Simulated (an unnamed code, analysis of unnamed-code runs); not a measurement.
# Migration in Al2HgS4 (Fd-3m): V_S hop (3.2 Å), charge +2, part 4 of 4

How high is the barrier when S changes place in Al2HgS4 (Fd-3m)? The case: V_S hop (3.2 Å), charge +2, in a cell of 56 host atoms with 1 S taken out.

unnamed code; plane-wave PAW DFT, PBEsol; nudged elastic band between two relaxed defect structures at fixed charge in a uniform background.

So far: Starting point; Relaxation of the start point, charge +2; Relaxation of the end point, charge +2; Nudged elastic band, charge +2.

## 4. Nudged elastic band, charge +2 (continued)

Images along the path:

```csv
image,path (Å),energy (eV),"S48: x, y, z (Å)"
0,0.000,0.0000,"6.499, 8.741, 1.529"
1,0.677,0.3875,"6.240, 8.510, 1.760"
2,1.354,1.0217,"5.993, 8.151, 2.119"
3,2.026,1.2977,"5.880, 7.703, 2.568"
4,2.696,1.0232,"5.992, 7.255, 3.015"
5,3.371,0.3913,"6.238, 6.897, 3.374"
6,4.046,0.0003,"6.496, 6.667, 3.603"
```

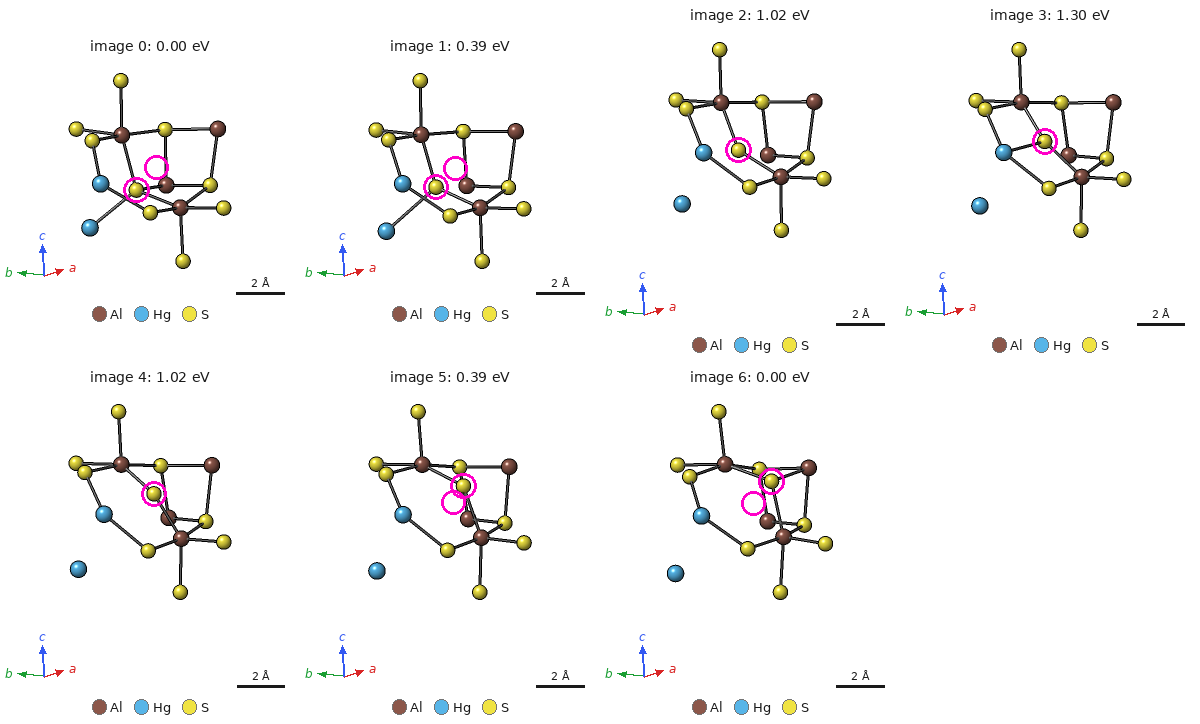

Images along the path; S48 is ringed. A ring with no atom in it marks the middle of the ideal hop. Bonds to atoms that aren't drawn are left out.

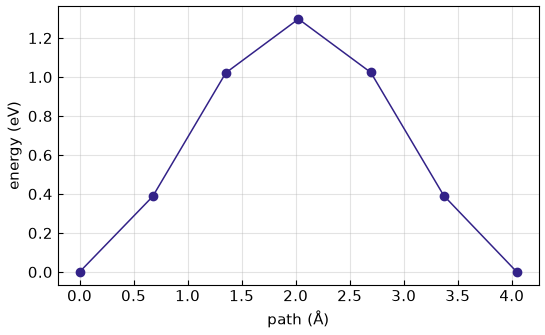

Energy along the path.

Read from the output:

- free energy: -145228.0923 eV
- barrier forward: 1.298 eV
- barrier backward: 1.297 eV
- end less start: 2.68e-4 eV
- hop length: 2.934 Å

Track of the atom that was set to move:

```csv
image,x (Å),y (Å),z (Å),nearest neighbour,distance (Å)
0,6.499,8.741,1.529,Al,2.405
1,6.24,8.51,1.76,Al,2.32
2,5.993,8.151,2.119,Al,2.229
3,5.88,7.703,2.568,Al,2.202
4,5.992,7.255,3.015,Al,2.228
5,6.238,6.897,3.374,Al,2.32
6,6.496,6.667,3.603,Al,2.404
```

The band met its tolerance of 0.05 eV/Å after 12 iterations, with image 3 on top (the start counts as 0). S48, which moves farthest between the ends, has 3 Al at 2.40 to 2.45 Å and 1 Hg at 2.53 Å nearest at the start and 2 Al at 2.20 Å at the top.

## 5. Saddle search from image 3

A minimum-mode search from an image of the band needs no end points, and checks the top by another method.

This step: plane-wave PAW DFT, PBEsol; minimum-mode saddle search in a defect supercell, started from an image of the band.

Contents of qp2.saddle/input.yaml:

```yaml
crystal:
  lattice:
    - [10.26848265, 0.0, 0.0]
    - [0.0, 10.26848265, 0.0]
    - [0.0, 0.0, 10.26848265]
  atoms:
    - { symbol: Al, position: [0.12502084, 0.37723031, 0.37123168] }
    - { symbol: Al, position: [0.12501938, 0.87132583, 0.87713345] }
    - { symbol: Al, position: [0.63070162, 0.37245255, 0.87235513] }
    - { symbol: Al, position: [0.62125162, 0.8977835, 0.39769077] }
    - { symbol: Al, position: [0.37029406, 0.1326049, 0.38617066] }
    - { symbol: Al, position: [0.37029375, 0.61401664, 0.86758257] }
    - { symbol: Al, position: [0.88162603, 0.12452432, 0.87566236] }
    - { symbol: Al, position: [0.90302729, 0.63050712, 0.36968169] }
    - { symbol: Al, position: [0.37029416, 0.36768221, 0.11391715] }
    - { symbol: Al, position: [0.37029466, 0.88627006, 0.63250576] }
    - { symbol: Al, position: [0.88162888, 0.37576047, 0.6244265] }
    - { symbol: Al, position: [0.90303267, 0.86978012, 0.13040859] }
    - { symbol: Al, position: [0.12502032, 0.12305332, 0.12886104] }
    - { symbol: Al, position: [0.12502137, 0.62895526, 0.62295688] }
    - { symbol: Al, position: [0.6307, 0.12783313, 0.62773556] }
    - { symbol: Al, position: [0.62125255, 0.60249719, 0.10240452] }
    - { symbol: Hg, position: [0.23726914, 0.25013908, 0.75004966] }
    - { symbol: Hg, position: [0.28113727, 0.75013776, 0.25004947] }
    - { symbol: Hg, position: [0.76167005, 0.25014418, 0.25004677] }
    - { symbol: Hg, position: [0.76166961, 0.7501405, 0.75004338] }
    - { symbol: Hg, position: [0.00064205, -0.00350108, 0.49640535] }
    - { symbol: Hg, position: [0.00064157, 0.50378254, 0.00369019] }
    - { symbol: Hg, position: [0.4758836, 0.02501013, -0.02482269] }
    - { symbol: Hg, position: [0.47588293, 0.47526661, 0.52491963] }
    - { symbol: S, position: [0.39562013, 0.11975533, 0.61965685] }
    - { symbol: S, position: [0.37584388, 0.59411647, 0.09401943] }
    - { symbol: S, position: [0.88999518, 0.10195929, 0.11326203] }
    - { symbol: S, position: [0.88999721, 0.61335684, 0.60186083] }
    - { symbol: S, position: [0.11222641, 0.39318118, 0.60700638] }
    - { symbol: S, position: [0.12539011, 0.88644824, 0.1137387] }
    - { symbol: S, position: [0.61039737, 0.37907461, 0.10928965] }
    - { symbol: S, position: [0.61039717, 0.8908981, 0.62111328] }
    - { symbol: S, position: [0.11222395, 0.10710089, 0.89308617] }
    - { symbol: S, position: [0.12538506, 0.61383491, 0.3863523] }
    - { symbol: S, position: [0.61039872, 0.12120709, 0.39080193] }
    - { symbol: S, position: [0.61039882, 0.60938558, 0.87898075] }
    - { symbol: S, position: [0.3956206, 0.38053093, 0.88043238] }
    - { symbol: S, position: [0.37584284, 0.90616801, 0.40607158] }
    - { symbol: S, position: [0.88999743, 0.39832663, 0.38683063] }
    - { symbol: S, position: [0.88999509, 0.88692518, 0.89822825] }
    - { symbol: S, position: [0.35998106, 0.13709196, 0.14517818] }
    - { symbol: S, position: [0.35998094, 0.6452731, 0.63699259] }
    - { symbol: S, position: [0.86416465, 0.13991112, 0.63981424] }
    - { symbol: S, position: [0.85310416, 0.64011293, 0.14001354] }
    - { symbol: S, position: [0.13660132, 0.35579586, 0.13672601] }
    - { symbol: S, position: [0.13660118, 0.86346143, 0.6443911] }
    - { symbol: S, position: [0.64744089, 0.36216113, 0.63802645] }
    - { symbol: S, position: [0.57258924, 0.75012719, 0.2500609] }
    - { symbol: S, position: [0.13660022, 0.14448863, 0.3633661] }
    - { symbol: S, position: [0.13659962, 0.63682062, 0.85569933] }
    - { symbol: S, position: [0.64743915, 0.13812296, 0.86206502] }
    - { symbol: S, position: [0.35998056, 0.36319444, 0.35491335] }
    - { symbol: S, position: [0.35998133, 0.85500933, 0.86309601] }
    - { symbol: S, position: [0.86416523, 0.36037316, 0.86027617] }
    - { symbol: S, position: [0.8531046, 0.86017468, 0.36007529] }
total_charge: 2
basis:
  ecutwfc: 420
  xc_grid: 2
hamiltonian:
  xc: pbesol
kpoints:
  mp_grid: { grid: [1, 1, 1] }
scf:
  occupations: { method: fixed }
  max_iter: 80
output:
  forces: true
saddle:
  mode_guess:
    - [-0.004, 0.0043, 0.0022]
    - [0.0037, -0.0022, -0.0043]
[... 1 atom line left out ...]
    - [-0.0002, -0.043, 0.0431]
[... 3 atom lines left out ...]
    - [-0.0826, 0.0074, -0.0074]
[... 3 atom lines left out ...]
    - [0.0826, 0.0075, -0.0074]
[... 3 atom lines left out ...]
    - [-0.0002, -0.0431, 0.043]
[... 1 atom line left out ...]
    - [0.0001, -0.0506, 0.0506]
[... 7 atom lines left out ...]
    - [-0.0003, 0.0263, -0.0265]
[... 4 atom lines left out ...]
    - [0.0006, -0.0321, -0.0087]
[... 4 atom lines left out ...]
    - [-0.0009, 0.0087, 0.032]
[... 1 atom line left out ...]
    - [-0.0003, 0.0265, -0.0263]
[... 5 atom lines left out ...]
    - [-0.0002, 0.0235, -0.0235]
[... 3 atom lines left out ...]
    - [-0.0008, -0.6815, 0.6815]
[... 6 atom lines left out ...]
    - [-0.0002, 0.0235, -0.0235]
  f_tol: 0.03
  max_steps: 40
  order_check: false
```

Started as:

```
$ dft run input.yaml --threads 4 --pin off --max-ram 7536MiB --backend cpu --events-out ev --progress --plain --runs-dir out
```

Numbers of over 12 decimals in the logs are rounded to 6 here.

The log of the run:

```text
[...]
Warning: saddle: disabling space-group detection — the unstable mode generally breaks the start geometry's symmetry, and a symmetrised force would hide it, so no spatial operation reduces the k-mesh or symmetrises the density; [...]
[...]
saddle search: every force call converges dr2 to 1.0e-10 eV
Crystal: 55 atoms, lattice volume = 1082.727 Å³
Basis set: ecut = 420 eV, 21247 PW (Γ), exchange–correlation on 144×144×144 points (8 copies of the dense FFT grid, shifted against one another)
Bands: 251, of which v1, the nominal top of the filled ones, is band 196 counted from 1 (195 counted from 0)
Symmetry: 1 space group operations
k-points: 1
[...]
SCF iter   1: F=—  HF=-145229.013432 eV  |F-HF|=—  |Δ(HF+E_count)|=         —  Δρ=1.21e-2  dr2=3.33e0  ethr=1.77e-3  ⟨swp⟩=5.0  Hψ=775  notcnv=0  defer=53
[...]
- { symbol: S, position: [0.375841, 0.593888, 0.093792] }
    - { symbol: S, position: [0.889839, 0.102092, 0.113145] }
    - { symbol: S, position: [0.889839, 0.613240, 0.601996] }
    - { symbol: S, position: [0.112150, 0.393075, 0.607112] }
    - { symbol: S, position: [0.125617, 0.886376, 0.113812] }
    - { symbol: S, position: [0.610450, 0.379076, 0.109211] }
    - { symbol: S, position: [0.610450, 0.890976, 0.621112] }
[...]
- { symbol: S, position: [0.359878, 0.363183, 0.354867] }
    - { symbol: S, position: [0.359878, 0.854963, 0.863087] }
    - { symbol: S, position: [0.864250, 0.360577, 0.860482] }
    - { symbol: S, position: [0.853085, 0.859900, 0.359804] }
  unstable mode:
  mode_guess:
    - [-0.00416781, 0.01466836, -0.00864097]
    - [0.00416286, 0.00870111, -0.01450244]
    - [0.00006461, 0.00860039, -0.00839588]
    - [-0.00063266, -0.02560314, 0.02525412]
    - [-0.00573304, 0.02404412, -0.00065478]
[...]
- [0.00324132, 0.01827169, -0.01107054]
    - [-0.00338498, 0.01103982, -0.01831173]
    - [0.00003521, 0.00843754, -0.00846390]
    - [-0.00016943, 0.03080951, -0.03093995]
[key lines of the parts left out:]
SCF converged after 8 iterations
Free energy (F): -145228.092843 eV
Fermi energy:    7.175561 eV
```

Wall time 1.7 min (4 threads of Intel Xeon 6975P-C (Granite Rapids), shared host); peak memory 1.2 GiB.

Numbers from this step:

```yaml
free_energy: -145228.0928 eV
barrier_forward: 1.297 eV
barrier_of_band: 1.298 eV
```

This gives 1.297 eV against the band's 1.298 eV: both methods end at the same energy.

## 6. What came out

* barrier forward: 1.30 eV
* barrier backward: 1.30 eV
* end less start: 0.00 eV
* hop length: 2.93 Å
* band iterations, as the log counts them: 12
* saddle search from image 3: 1.30 eV

In words: The top of the band lies 1.30 eV above the start and 1.30 eV above the end, which are alike in energy and neighbours. With an assumed prefactor of 1e13 per second it gives one hop a second along this one path at about 500 K; whether such hops link up through the crystal wasn't checked. At the top S48 stands 2.20 Å from its nearest Al, 0.20 Å closer than at the start. No image-charge correction is applied; it largely cancels along a path if the charge stays localised alike. Limits: sampling at the zone centre alone can move energies of charged and open-shell states by tenths of an eV or more in cells of this size; spin–orbit coupling, which can matter with heavy atoms, is left out.

[Logs are printed without paths, hosts, clocks, repeated set-up lines and the standing remarks that a program may print on its own settings, such as how far it seeks lower states.]

[Hosts, paths, dates, database ids (printed as entryN), source tags and the programs' standing remarks are cut or masked in the printed files.]
